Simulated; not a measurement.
SiO$_{2}$

```xyz
9
Lattice="4.9053 0.0000 0.0000 -2.4527 4.2481 0.0000 0.0000 0.0000 5.4084" Properties=species:S:1:pos:R:3 pbc="T T T"
Si    2.2331    0.0000    1.8028
Si   -1.1165    1.9339    3.6056
Si    1.3361    2.3142    0.0000
O     1.3125    1.1651    1.1624
O     3.2400    0.5541    2.9652
O     2.8054    2.5289    4.7680
O     0.3528    1.7193    4.2460
O    -1.1401    3.0830    2.4432
O     0.7874    3.6940    0.6404
```

Space group P3₁21; changed on purpose from its base cell (mode 9 frozen in at -0.045 Å, equal normal strain along x, y and z +0.0083); not relaxed (largest force 0.6 eV/Å); computed pressure about −5 GPa in this cell; PAW files of the earlier set (soft_1).

These are results of an electronic-structure code, DFT LDA, scalar-relativistic, plane waves, PAW, not measurements.

The density is the valence pseudo-density of a PAW calculation; it isn't the true density close to the nuclei.

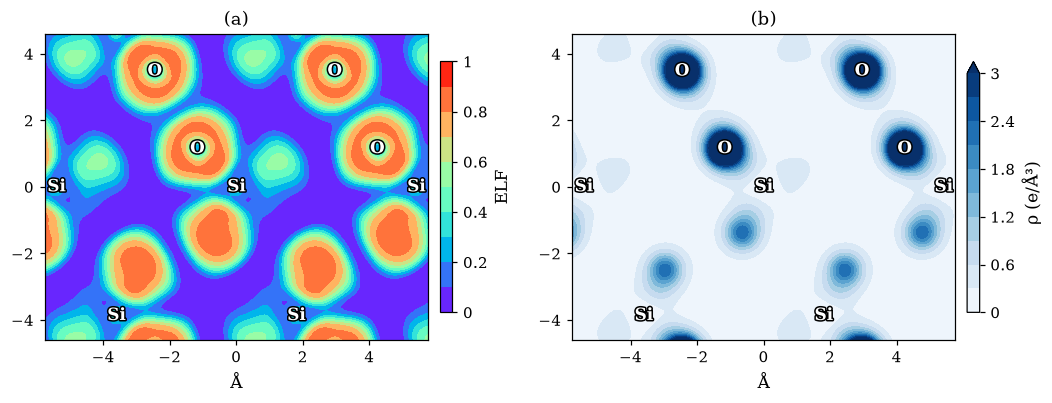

Figure 1. (a) electron localisation function; (b) valence pseudo-density on the (110) plane of the conventional cell.

### What do the fields say about this system?

- Atoms in the plane: Si and O.
- Atoms just off the plane (Si, 0.9 Å away and O, 0.5 Å away) can leave unmarked features too.
- Si–O (1.63 Å): the density is about 1.2 e/Å³ at the midpoint; the ELF peaks at about 0.85 between the atoms (a shared but strongly polarised pair).
- Between the atoms the lowest density in this plane is 0.01 e/Å³.
- The ELF also peaks beside O, away from the bonds: lone-pair regions.

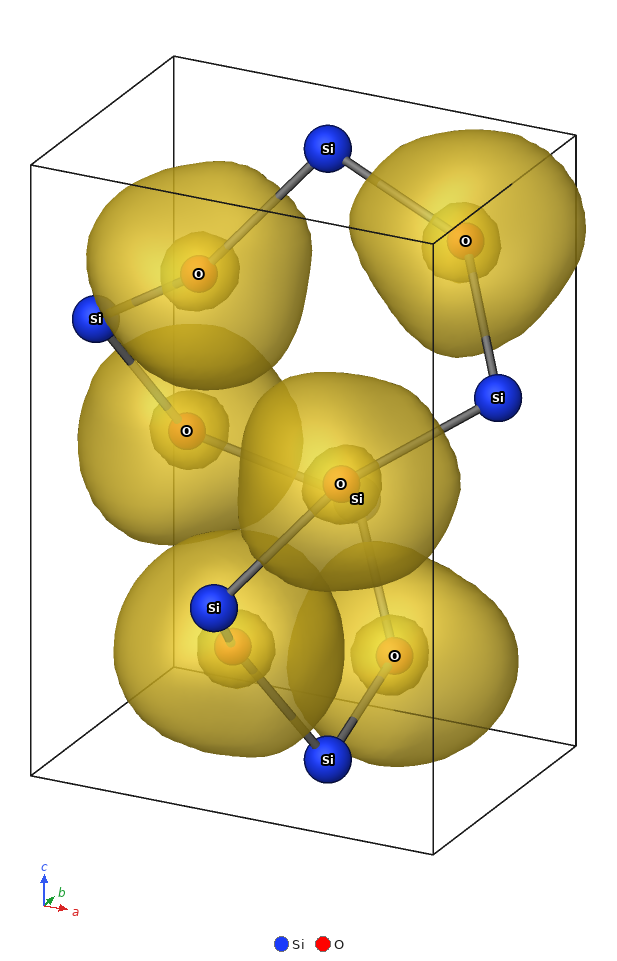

Figure 2. Isosurface of the electron localisation function at 0.65 (yellow), seen slightly off an axis. Core shells and regions of very low density are left out. Sticks mark near contacts.

### Identify the bonds, lone pairs and shells in this picture.

At this value the surface marks out six regions on O in which the atom's valence shell and bonds are merged, counted in one cell of 9 atoms. Regions shared between cells count once. Profiles from the grid: Si–O (1.62 Å): the ELF peaks at about 0.85 between the atoms, as expected for a polar covalent bond.

### Does the calculation give a band gap?

It is gapped, with a Kohn–Sham gap of 5.6 eV on the k-point mesh, an upper bound to the gap of this method.

Run time: the LDA single point behind this (9 atoms in its input) took 13 s of wall time on 2 threads of Arm Neoverse N1, with a peak memory of 0.38 GiB. The command was `dft run input.yaml --threads 2 --pin off --max-ram 4096MiB --backend cpu --events-out ev --progress --plain --runs-dir out`. The host was shared, and the program was a development build.
